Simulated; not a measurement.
## AlNi (Pm-3m): optical mode 1 T1u, doublet against strain, fitted and tested on a withheld row

The database entry behind the starting cell differs from later determinations by our own check (about 0.2 % short), so it need not match the best structure at ambient conditions.

System: AlNi (Pm-3m), 1 Al and 1 Ni in the cell. From the study “AlNi (Pm-3m): modes against uniaxial strain along [001]”.

Method: DFT PBEsol, scalar-relativistic, plane waves, PAW; PAW set soft_1. Settings shared by all rows: cutoff 420 eV. These are harmonic frequencies at zero temperature: anharmonic shifts, linewidths and thermal expansion are left out. The runs are without spin polarisation, although the cell has an odd electron count. The PAW files were made for PBE; the program adapts parts of them to the functional of the run, but their partial waves stay those of PBE, an approximation that was not tested in this session. Only the zone centre was solved, so an instability at another wavevector cannot show here.

Optical modes are counted from below at rest and tracked from member to member by their patterns, and modes that stay within 0.3 cm⁻¹ of each other stand once; labels, where given, are those at rest; the edges not held and the atoms are relaxed in each cell; all runs use 16×16×16 k points and Methfessel-Paxton smearing of 0.2 eV.

Results; the value marked ? is withheld:

```tsv
strain (%)	optical mode 1 T1u, doublet (cm⁻¹)
-4	307.38
-3	?
-2	305.36
-1	303.91
0	302.10
1	300.28
2	298.36
3	296.36
4	294.26
```

What optical mode 1 T1u, doublet should the row at strain = -3 % hold? Fit a suitable law to the other rows.

**Law.** A mode that keeps its pattern shifts smoothly with strain, linearly at first; a cubic holds the slope and its change. In symbols, ω = c0 + c1 x + c2 x² + c3 x³, x in %, with optical mode 1 T1u, doublet in cm⁻¹.

**Fit.** Least squares on 8 rows gives c0 = 302.17, c1 = -1.7883, c2 = -0.083143 and c3 = 0.0094245.

```tsv
strain (%)	computed	fit	computed − fit
-4	307.38	307.390	-0.010
-2	305.36	305.339	0.021
-1	303.91	303.866	0.044
0	302.10	302.170	-0.070
1	300.28	300.308	-0.028
2	298.36	298.336	0.024
3	296.36	296.311	0.049
4	294.26	294.290	-0.030
```

At zero strain the mode shifts by -1.79 cm⁻¹, or -0.592 %, for each percent of strain.

**Prediction.** At strain = -3 % the law predicts 306.532 cm⁻¹. The computed value is 306.50 cm⁻¹, 0.032 below the prediction (under 0.1 % of it). The row lies between fitted rows, so this is an interpolation. The miss is about equal to the rms residual of the fit, 0.039.

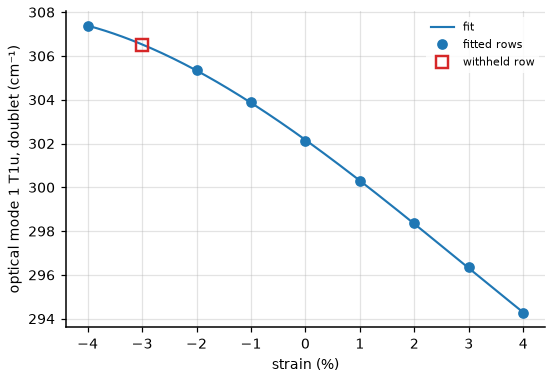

The rows, the fitted law and the withheld row.

Measured cost of this study's runs, whether or not they are used above (PBEsol, AlNi, 2 atoms, cutoff 420 eV), all on 4 threads of Intel Xeon Platinum 8488C (Sapphire Rapids), shared host:

| run | k-mesh | runs | wall time |
| --- | --- | --- | --- |
| cell relaxation | 14×14×14 | 1 | 3.1 s |
| cell relaxation | 16×16×16 | 9 | 2.6 to 9.4 s each |
| DFPT phonons | 16×16×16 | 9 | 9.4 to 22 s each |

[Logs are printed without paths, hosts, clocks, repeated set-up lines and the standing remarks that a program may print on its own settings, such as how far it seeks lower states.]

[Hosts, paths, dates, database ids (printed as entryN), source tags and the programs' standing remarks are cut or masked in the printed files.]
